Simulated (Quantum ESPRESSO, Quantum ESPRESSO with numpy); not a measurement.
# Carriers in MgS, part 6 of 6

Aim: where do the bands of MgS have their extrema, how heavy are electrons and holes, and what Seebeck coefficient follows?

Quantum ESPRESSO 7.5; DFT LDA, scalar-relativistic, plane waves, GBRV ultrasoft pseudopotentials.

So far. Step 4 (Ground state): At this level the gap is 3.35 eV on the k-mesh of the self-consistent run, which can miss the band edges. Step 6 (Bands along a path): On this path the gap is direct, 3.35 eV, with the valence top at Γ and the conduction bottom at Γ. The relaxed cell has a = 3.984, c = 6.356 Å (conventional setting).

### 9. Effective masses

The curvature is taken from levels at small steps around each extremum, in 13 directions and at two step lengths.

bands.in reads:

```
 &control
  verbosity = 'high'
    calculation='bands',
    prefix='x',
    outdir='./tmp',
    pseudo_dir='./pseudo',
 /
 &system
  nbnd = 26
    ibrav=0,
    nat=4,
    ntyp=2,
    ecutwfc=45.0,
    ecutrho=270.0,
    occupations='fixed',
 /
 &electrons
  diago_full_acc = .true.
  diago_thr_init = 1.0d-9
    conv_thr=1.0d-12,
    mixing_beta=0.7,
    electron_maxstep=100,
 /
ATOMIC_SPECIES
 Mg     24.3050  Mg.upf
 S      32.0600  S.upf
CELL_PARAMETERS angstrom
     3.984064570    0.000000000    0.000000000
    -1.992032285    3.450301127    0.000000000
     0.000000000    0.000000000    6.356290860
ATOMIC_POSITIONS crystal
 Mg     0.666666667   0.333333333   0.496539184
 Mg     0.333333333   0.666666667   0.996539184
 S      0.333333333   0.666666667   0.378459815
 S      0.666666667   0.333333333   0.878459816
K_POINTS crystal
 159
   0.000000000  0.000000000  0.000000000 1
   0.005072669 -0.002536334  0.000000000 1
   0.000000000  0.004393060  0.000000000 1
   0.000000000  0.000000000  0.008093081 1
   0.003586918  0.001312903  0.000000000 1
   0.003586918 -0.004899822  0.000000000 1
   0.003586918 -0.001793459  0.005722672 1
   0.003586918 -0.001793459 -0.005722672 1
      [... 151 more points cut here ...]
```

Command:

```bash
$ OMP_NUM_THREADS=1 mpirun -n 4 pw.x -nk 4 -in bands.in > bands.out
```

The program printed:

```text
[banner, memory and clock lines left out]
Program PWSCF v.7.5

     Atomic positions and unit cell read from directory:
     ./tmp/x.save/

     Message from routine setup:
     using ibrav=0 with symmetry is DISCOURAGED, use correct ibrav instead

     G-vector sticks info

     bravais-lattice index     =            0
     lattice parameter (alat)  =       7.5288  a.u.
     unit-cell volume          =     589.6356 (a.u.)^3
     number of atoms/cell      =            4
     number of atomic types    =            2
     number of electrons       =        32.00
     number of Kohn-Sham states=           26
     kinetic-energy cutoff     =      45.0000  Ry
     charge density cutoff     =     270.0000  Ry
     Exchange-correlation=  SLA  PZ   NOGX NOGC
                           (   1   1   0   0   0   0   0)

     celldm(1)=   7.528791  celldm(2)=   0.000000  celldm(3)=   0.000000
     celldm(4)=   0.000000  celldm(5)=   0.000000  celldm(6)=   0.000000

     crystal axes: (cart. coord. in units of alat)
               a(1) = (   1.000000   0.000000   0.000000 )
               a(2) = (  -0.500000   0.866025   0.000000 )
               a(3) = (   0.000000   0.000000   1.595429 )

     reciprocal axes: (cart. coord. in units 2 pi/alat)
               b(1) = (  1.000000  0.577350 -0.000000 )
               b(2) = (  0.000000  1.154701  0.000000 )
               b(3) = (  0.000000 -0.000000  0.626791 )

     PseudoPot. # 1 for Mg read from file:
     ./pseudo/Mg.upf
     Pseudo is Ultrasoft, Zval = 10.0
     Using radial grid of  821 points,  7 beta functions with:
                l(1) =   0
                l(2) =   0
                l(3) =   0
                l(4) =   1
                l(5) =   1
                l(6) =   2
                l(7) =   2
     Q(r) pseudized with  8 coefficients,  rinner =    1.200   1.200   1.200
                                                       1.200   1.200

     PseudoPot. # 2 for S  read from file:
     ./pseudo/S.upf
     Pseudo is Ultrasoft + core correction, Zval =  6.0
     Using radial grid of  907 points,  6 beta functions with:
                l(1) =   0
                l(2) =   0
                l(3) =   1
                l(4) =   1
                l(5) =   2
                l(6) =   2
     Q(r) pseudized with  8 coefficients,  rinner =    1.300   1.300   1.300
                                                       1.300   1.300

     atomic species   valence    mass     pseudopotential
     Mg               10.00    24.30500     Mg( 1.00)
     S                 6.00    32.06000     S ( 1.00)

     12 Sym. Ops. (no inversion) found ( 6 have fractional translation)

   Cartesian axes

     site n.     atom                  positions (alat units)
         1        Mg     tau(   1) = (   0.5000000   0.2886751   0.7921929  )
         2        Mg     tau(   2) = (  -0.0000000   0.5773503   1.5899072  )
         3        S      tau(   3) = (  -0.0000000   0.5773503   0.6038056  )
         4        S      tau(   4) = (   0.5000000   0.2886751   1.4015200  )

   Crystallographic axes

     site n.     atom                  positions (cryst. coord.)
         1        Mg     tau(   1) = (  0.6666667  0.3333333  0.4965392  )
         2        Mg     tau(   2) = (  0.3333333  0.6666667  0.9965392  )
         3        S      tau(   3) = (  0.3333333  0.6666667  0.3784598  )
         4        S      tau(   4) = (  0.6666667  0.3333333  0.8784598  )

     number of k points=   159
                       cart. coord. in units 2pi/alat
        k(    1) = (   0.0000000   0.0000000   0.0000000), wk =   0.0125786
        k(    2) = (   0.0050727   0.0000000   0.0000000), wk =   0.0125786
        k(    3) = (   0.0000000   0.0050727   0.0000000), wk =   0.0125786
        k(    4) = (   0.0000000   0.0000000   0.0050727), wk =   0.0125786
        k(    5) = (   0.0035869   0.0035869   0.0000000), wk =   0.0125786
        k(    6) = (   0.0035869  -0.0035869   0.0000000), wk =   0.0125786
        [...]

                       cryst. coord.
        k(    1) = (   0.0000000   0.0000000   0.0000000), wk =   0.0125786
        k(    2) = (   0.0050727  -0.0025363   0.0000000), wk =   0.0125786
        k(    3) = (   0.0000000   0.0043931   0.0000000), wk =   0.0125786
        k(    4) = (   0.0000000   0.0000000   0.0080931), wk =   0.0125786
        k(    5) = (   0.0035869   0.0013129   0.0000000), wk =   0.0125786
        k(    6) = (   0.0035869  -0.0048998   0.0000000), wk =   0.0125786
        [...]

     Dense  grid:    44151 G-vectors     FFT dimensions: (  40,  40,  64)

     Smooth grid:    24045 G-vectors     FFT dimensions: (  36,  36,  54)

     Dynamical RAM for                 wfc:       1.19 MB

     Dynamical RAM for     wfc (w. buffer):       1.19 MB

     Dynamical RAM for           str. fact:       1.35 MB

     Dynamical RAM for           local pot:       0.00 MB

     Dynamical RAM for          nlocal pot:       3.39 MB

     Dynamical RAM for                qrad:       3.52 MB

     Dynamical RAM for          rho,v,vnew:       4.36 MB

     Dynamical RAM for           G-vectors:       2.71 MB

     Dynamical RAM for          h,s,v(r/c):       0.12 MB

     Dynamical RAM for          <psi|beta>:       0.03 MB

     Dynamical RAM for                 psi:       2.39 MB

     Dynamical RAM for                hpsi:       2.39 MB

     Dynamical RAM for                spsi:       2.39 MB

     Dynamical RAM for      wfcinit/wfcrot:       2.40 MB

     Dynamical RAM for           addusdens:      35.37 MB

     The potential is recalculated from file :
     ./tmp/x.save/charge-density

     Starting wfcs are   18 randomized atomic wfcs +    8 random wfcs

     Band Structure Calculation
     Davidson diagonalization with overlap

     Computing kpt #:     1  of    40 on this pool

     Computing kpt #:     2  of    40 on this pool

     Computing kpt #:     3  of    40 on this pool

     Computing kpt #:     4  of    40 on this pool

     Computing kpt #:     5  of    40 on this pool

     Computing kpt #:     6  of    40 on this pool

     Computing kpt #:     7  of    40 on this pool

     Computing kpt #:     8  of    40 on this pool

     Computing kpt #:     9  of    40 on this pool

     Computing kpt #:    10  of    40 on this pool

     Computing kpt #:    11  of    40 on this pool

     Computing kpt #:    12  of    40 on this pool

     Computing kpt #:    13  of    40 on this pool

     Computing kpt #:    14  of    40 on this pool

     Computing kpt #:    15  of    40 on this pool

     Computing kpt #:    16  of    40 on this pool

[...]
Computing kpt #:    33  of    40 on this pool

     Computing kpt #:    34  of    40 on this pool

     Computing kpt #:    35  of    40 on this pool

     Computing kpt #:    36  of    40 on this pool

     Computing kpt #:    37  of    40 on this pool

     Computing kpt #:    38  of    40 on this pool

     Computing kpt #:    39  of    40 on this pool

     Computing kpt #:    40  of    40 on this pool

     ethr =  1.00E-09,  avg # of iterations = 44.5

     End of band structure calculation

          k = 0.0000 0.0000 0.0000 (  2941 PWs)   bands (ev):

   -69.8542 -69.8540 -37.2977 -37.2942 -37.2929 -37.2929 -37.2922 -37.2922
    -8.2787  -7.4652  -0.1944   2.6467   2.6467   3.0877   3.0877   3.2325
     6.5810   7.7964  10.5917  10.5917  11.3455  11.6515  11.6515  12.3298
    12.4076  12.4076

          k = 0.0051 0.0000 0.0000 (  2953 PWs)   bands (ev):

   -69.8542 -69.8540 -37.2977 -37.2942 -37.2929 -37.2929 -37.2922 -37.2922
    -8.2786  -7.4651  -0.1942   2.6459   2.6465   3.0869   3.0877   3.2324
     6.5820   7.7972  10.5909  10.5922  11.3459  11.6506  11.6520  12.3290
    12.4060  12.4069

          k = 0.0000 0.0051 0.0000 (  2949 PWs)   bands (ev):

   -69.8542 -69.8540 -37.2977 -37.2942 -37.2929 -37.2929 -37.2922 -37.2922
    -8.2786  -7.4651  -0.1942   2.6459   2.6465   3.0869   3.0877   3.2324
     6.5820   7.7972  10.5909  10.5922  11.3459  11.6506  11.6520  12.3290
    12.4060  12.4069

          k = 0.0000 0.0000 0.0051 (  2953 PWs)   bands (ev):

   -69.8542 -69.8540 -37.2977 -37.2942 -37.2929 -37.2929 -37.2922 -37.2922
    -8.2785  -7.4653  -0.1940   2.6467   2.6467   3.0876   3.0876   3.2315
     6.5820   7.7966  10.5916  10.5916  11.3449  11.6509  11.6509  12.3290
    12.4083  12.4083

     [... levels at further points cut ...]
          k = 0.0110-0.0110-0.0110 (  2953 PWs)   bands (ev):

   -69.8542 -69.8540 -37.2977 -37.2942 -37.2929 -37.2929 -37.2922 -37.2922
    -8.2771  -7.4654  -0.1909   2.6403   2.6452   3.0794   3.0870   3.2272
     6.5947   7.8048  10.5832  10.5955  11.3470  11.6410  11.6533  12.3181
    12.3974  12.4053

     XML data file, pseudopotentials, collected wavefunctions
```

It took 53 s on 4 MPI ranks of Arm Neoverse V1, shared host; peak memory 0.09 GiB; 3.5 min of CPU time.

This step gave:

* gap: 3.349 eV
* least direct gap at the extrema: 3.349 eV

Principal masses from central differences at 0.008 and 0.03 1/Å; none where several bands meet, where no mass tensor could be fitted or where the gap at the point is too small for a parabola; 0.04 and 0.08 1/Å away from Γ, extrapolated to zero step, since the plane-wave count jumps with k. Band extrema:

```csv
band,point,k1,k2,k3,valleys in the zone,degeneracy,E - E_VBM (eV),direct gap there (eV),m1 (m_e),m2 (m_e),m3 (m_e),DOS mass of one valley (m_e),conductivity mass (m_e),non-parabolicity (1/eV)
conduction,Γ,0,0,0,1,1,3.349,3.349,0.244,0.253,0.253,0.25,0.25,-
conduction,"(0,-0.5,0.34)",0,0.5,0.3412,6,1,4.222,4.905,0.353,0.39,0.971,0.511,0.467,-
valence,Γ,0,0,0,1,1,0,3.349,0.24,3.46,3.46,1.42,0.632,-
```

Cartesian directions of the cell. Directional masses, by row:

```csv
band,point,branch from the edge,offset from the edge (eV),m along 100 (m_e),m along 010 (m_e),m along 001 (m_e),m along 110 (m_e),m along 101 (m_e),m along 011 (m_e),m along 111 (m_e)
conduction,Γ,1,0,0.253,0.253,0.244,0.253,0.248,0.248,0.25
conduction,"(0,-0.5,0.34)",1,0,0.39,0.971,0.353,0.556,0.371,0.518,0.467
valence,Γ,1,0,3.26,3.26,0.239,3.26,0.446,0.446,0.647
```

The refined gap is 3.349 eV, within a few meV of the value on the ground-state mesh.

### 10. Transport from the interpolated bands

Boltzmann transport with one relaxation time: doping only moves the chemical potential, and τ drops out of the Seebeck and Hall coefficients.

This step: DFT LDA, scalar-relativistic, plane waves, GBRV ultrasoft pseudopotentials (Quantum ESPRESSO with numpy post-processing).

This step gave:

```
hole density-of-states mass at 300 K     : 1.61 m_e, all valleys
electron density-of-states mass at 300 K : 0.255 m_e, all valleys; rough where light
gap used                                 : 3.349 eV
```

Rigid bands, constant relaxation time; rows that the mesh does not resolve are left out; y agrees with x. Transport, by row, the first 40 of 47 rows:

```csv
T (K),"doping (cm^-3, + holes)",mu - E_VBM (eV),S x (uV/K),S z (uV/K),sigma/tau x (1/(Ω m s)),sigma/tau z (1/(Ω m s)),kappa_e/tau x (W/(m K s)),kappa_e/tau z (W/(m K s)),S² sigma/tau x (W/(m K² s)),S² sigma/tau z (W/(m K² s)),"R_H, B along z (cm³/C)",Lorenz number (1e-8 V²/K²),conductivity mass (m_e),minority/majority carriers,mean S with tau ~ 1/DOS (uV/K)
300,-1.00e21,4.275,-27.8,-39.6,5.80e19,6.97e19,4.46e14,5.25e14,4.47e10,1.09e11,-0.00613,2.54,0.455,7.90e-74,30.1
300,-3.00e20,3.891,-19.1,-18.9,2.37e19,2.40e19,1.71e14,1.74e14,8.62e9,8.59e9,-0.0208,2.41,0.356,7.30e-67,-5.3
300,-1.00e20,3.631,-37.7,-37.3,9.24e18,9.38e18,6.57e13,6.68e13,1.31e10,1.31e10,-0.0624,2.37,0.303,5.10e-62,-20.5
300,-3.00e19,3.478,-77.4,-77,3.02e18,3.12e18,2.02e13,2.07e13,1.81e10,1.85e10,-0.208,2.22,0.277,6.30e-59,-47.4
300,-1.00e19,3.404,-139.3,-138.8,1.04e18,1.08e18,6.42e12,6.63e12,2.02e10,2.08e10,-0.626,2.05,0.267,3.30e-57,-102.3
300,-3.00e18,3.355,-227.6,-226.9,3.18e17,3.30e17,1.83e12,1.90e12,1.65e10,1.70e10,-2.08,1.92,0.262,7.50e-56,-184
300,-1.00e18,3.321,-317.5,-316.6,1.06e17,1.11e17,5.98e11,6.21e11,1.07e10,1.11e10,-6.25,1.87,0.261,8.30e-55,-270.7
300,-1.00e17,3.259,-513.6,-512.7,1.07e16,1.11e16,5.93e10,6.15e10,2.82e9,2.92e9,-62.5,1.85,0.26,9.10e-53,-465.5
300,1.00e17,0.1612,786.6,727.1,9.62e14,6.01e15,6.88e9,2.80e10,5.95e8,3.18e9,59.6,1.76,1.07,9.20e-53,679.4
300,1.00e18,0.1016,588.3,528.9,9.63e15,6.00e16,6.89e10,2.80e11,3.33e9,1.68e10,5.96,1.76,1.07,9.20e-55,481.2
300,3.00e18,0.0729,494,434.7,2.89e16,1.79e17,2.07e11,8.39e11,7.05e9,3.38e10,1.99,1.76,1.07,1.00e-55,387
300,1.00e19,0.0407,391.4,332.6,9.66e16,5.87e17,6.97e11,2.79e12,1.48e10,6.49e10,0.596,1.79,1.08,8.70e-57,285
300,3.00e19,0.0094,300,242.3,2.92e17,1.68e18,2.14e12,8.29e12,2.62e10,9.89e10,0.2,1.85,1.12,8.70e-58,194.9
300,1.00e20,-0.0311,208.3,152.7,9.84e17,4.93e18,7.62e12,2.67e13,4.27e10,1.15e11,0.0624,2.03,1.22,5.40e-59,105.1
300,3.00e20,-0.0818,148,90.7,3.00e18,1.14e19,2.49e13,7.24e13,6.56e10,9.40e10,0.0261,2.34,1.46,2.50e-60,39.2
300,1.00e21,-0.1573,110.9,60.9,1.05e19,2.36e19,7.93e13,1.76e14,1.29e11,8.74e10,0.0126,2.51,1.9,4.10e-62,1.5
600,-1.00e21,4.254,-51.8,-64.6,5.77e19,6.81e19,9.76e14,1.09e15,1.55e11,2.84e11,-0.00615,2.76,0.461,3.80e-37,48.8
600,-3.00e20,3.885,-38.6,-39,2.34e19,2.37e19,3.35e14,3.43e14,3.49e10,3.61e10,-0.0209,2.39,0.36,1.60e-33,-11.5
600,-1.00e20,3.623,-73.4,-72.8,9.09e18,9.23e18,1.21e14,1.24e14,4.90e10,4.89e10,-0.0626,2.23,0.308,7.60e-31,-41.4
600,-3.00e19,3.461,-138.6,-137.6,2.94e18,3.02e18,3.59e13,3.67e13,5.65e10,5.71e10,-0.209,2.03,0.285,5.80e-29,-96.5
600,-1.00e19,3.37,-217.9,-217,1.01e18,1.04e18,1.16e13,1.19e13,4.78e10,4.88e10,-0.626,1.92,0.277,1.00e-27,-170.6
600,-3.00e18,3.295,-315.6,-314.6,3.05e17,3.15e17,3.42e12,3.51e12,3.04e10,3.12e10,-2.09,1.86,0.274,1.40e-26,-265.8
600,-1.00e18,3.234,-408.4,-407.4,1.02e17,1.05e17,1.13e12,1.16e12,1.70e10,1.75e10,-6.26,1.85,0.273,1.40e-25,-357.8
600,-1.00e17,3.114,-606,-605,1.02e16,1.06e16,1.13e11,1.16e11,3.75e9,3.86e9,-62.6,1.84,0.273,1.40e-23,-555
600,1.00e17,0.3936,937.7,851.3,1.02e15,3.50e15,1.69e10,4.15e10,8.99e8,2.54e9,92.5,2.26,1.52,1.40e-23,781.6
600,1.00e18,0.2745,739.4,653,1.02e16,3.50e16,1.69e11,4.15e11,5.59e9,1.49e10,9.25,2.27,1.52,1.40e-25,583.2
600,3.00e18,0.2176,644.9,558.5,3.07e16,1.05e17,5.08e11,1.24e12,1.28e10,3.27e10,3.09,2.27,1.53,1.60e-26,488.7
600,1.00e19,0.1549,541.7,455.5,1.02e17,3.47e17,1.69e12,4.14e12,3.00e10,7.20e10,0.928,2.27,1.53,1.40e-27,385.5
600,3.00e19,0.0968,448.5,363,3.08e17,1.02e18,5.07e12,1.23e13,6.18e10,1.35e11,0.312,2.29,1.55,1.50e-28,292.4
600,1.00e20,0.0303,349.8,266.4,1.03e18,3.22e18,1.68e13,4.04e13,1.26e11,2.29e11,0.096,2.33,1.6,1.30e-29,193.7
600,3.00e20,-0.0371,267.4,189.9,3.12e18,8.48e18,4.94e13,1.15e14,2.23e11,3.06e11,0.034,2.42,1.72,1.10e-30,112.7
600,1.00e21,-0.1266,190,132.9,1.06e19,2.14e19,1.55e14,3.27e14,3.84e11,3.78e11,0.0112,2.48,1.98,6.10e-32,51.7
900,-3.00e20,3.872,-61.3,-64,2.30e19,2.34e19,5.12e14,5.45e14,8.63e10,9.58e10,-0.021,2.52,0.366,3.50e-22,-17.1
900,-1.00e20,3.607,-105.8,-105.6,8.86e18,9.01e18,1.70e14,1.76e14,9.93e10,1.00e11,-0.0628,2.15,0.316,3.20e-20,-62.8
900,-3.00e19,3.43,-183.7,-182.7,2.84e18,2.91e18,5.00e13,5.14e13,9.59e10,9.71e10,-0.209,1.96,0.295,1.00e-18,-134.6
900,-1.00e19,3.317,-269.2,-268.2,9.69e17,9.94e17,1.64e13,1.68e13,7.02e10,7.15e10,-0.628,1.88,0.288,1.30e-17,-217.1
900,-3.00e18,3.214,-369.5,-368.4,2.93e17,3.01e17,4.88e12,5.00e12,4.00e10,4.08e10,-2.09,1.85,0.286,1.70e-16,-316.1
900,-1.00e18,3.126,-463.1,-462.1,9.79e16,1.01e17,1.62e12,1.66e12,2.10e10,2.15e10,-6.28,1.84,0.285,1.60e-15,-409.3
900,-1.00e17,2.946,-661.1,-660,9.80e15,1.01e16,1.62e11,1.66e11,4.28e9,4.39e9,-62.8,1.84,0.285,1.60e-13,-607.1
900,1.00e17,0.6612,1023,951.2,1.05e15,2.45e15,2.32e10,5.38e10,1.10e9,2.22e9,96.5,2.44,1.85,1.60e-13,857.6
```

Mean of the diagonal. The Seebeck coefficient by p-type doping:

```csv
p-type doping (cm^-3),300 K (μV/K),600 K (μV/K),900 K (μV/K)
1.0e17,767,909,999
1.0e18,568,711,801
3.0e18,474,616,706
1.0e19,372,513,603
3.0e19,281,420,509
1.0e20,190,322,408
3.0e20,129,242,319
1.0e21,94.2,171,233
```

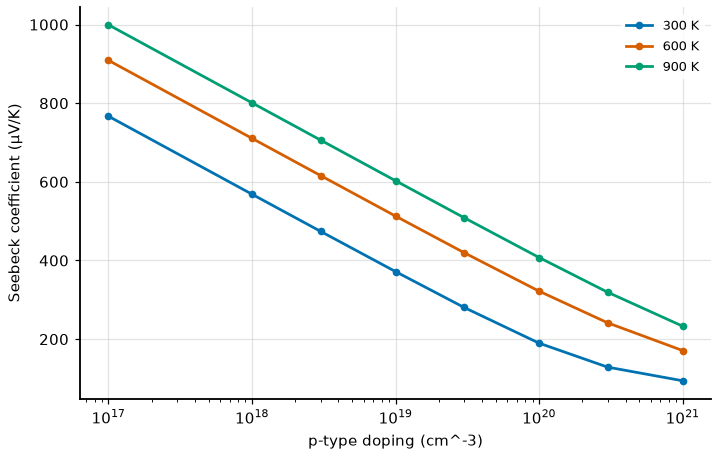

Seebeck coefficient, plotted against p-type doping.

The density of states has structure finer than the step of the table below, so its rows give means over 0.5 eV, whole bins alone (the curve runs from -1.5 to 4.82 eV). Peaks (eV: height): -0.58: 8.38.

The density of states by energy, zero at the valence-band maximum; means over each step:

```csv
energy (eV),density of states (states/eV/cell)
-1.0,5.07
-0.5,5.66
0.0,0.505
0.5,0
1.0,0
1.5,0
2.0,0
2.5,0
3.0,0
3.5,0.0309
4.0,0.120
4.5,1.31
```

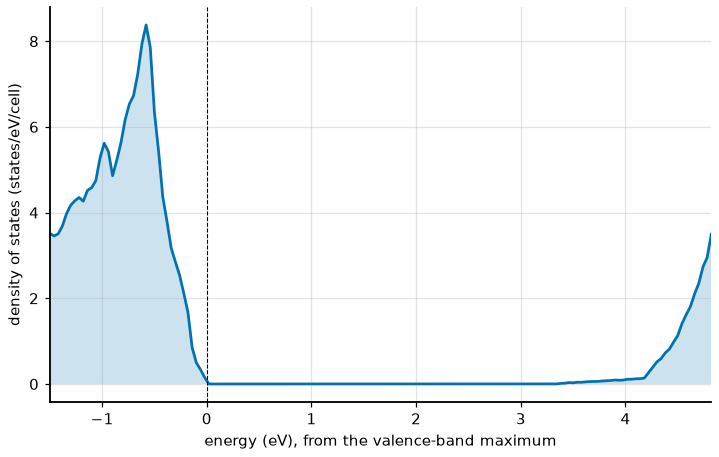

Density of states, plotted against energy.

Settings: bands on 18×18×10 points, 1432 star functions (5 a point), sums on 108×108×60; no shift of the gap.

The thermal density-of-states mass of electrons, 0.26 mₑ, agrees with 0.25 mₑ from the curvature and the valley count.

### 11. Summary of results

- gap: 3.349 eV, direct
- valence-band maximum: Γ
- conduction-band minimum: Γ
- electron masses (mₑ): 0.244, 0.253, 0.253
- hole masses (mₑ): 0.24, 3.46, 3.46
- Seebeck coefficient at 300 K, n-type 1e19 cm⁻³ (x, y, z): -139, -139, -139 µV/K
- Seebeck coefficient at 300 K, p-type 1e19 cm⁻³ (x, y, z): 391, 391, 333 µV/K

**Reading.** MgS has a direct gap of 3.35 eV at this level, from Γ to Γ, with conductivity masses of 0.25 mₑ (from the curvature) for electrons and 0.63 mₑ for holes. The conduction valley is nearly isotropic. At 1e20 cm⁻³ and 300 K the power factor over τ is larger for holes, by a factor of 5.1; equal relaxation times are assumed, which favours heavy bands. Between 1e17 and 1e18 cm⁻³ the Seebeck coefficient of holes falls by 198 µV/K, the (k/e) ln 10 = 198 µV/K a decade of a non-degenerate gas. Semilocal functionals usually give gaps that are too small, and light masses that are too light along with them.

[Launcher and loader lines and one remark on files are left out of these logs.]

[Logs are printed without paths, hosts, clocks, repeated set-up lines and the standing remarks that a program may print on its own settings, such as how far it seeks lower states.]

[Hosts, paths, dates, database ids (printed as entryN), source tags and the programs' standing remarks are cut or masked in the printed files.]
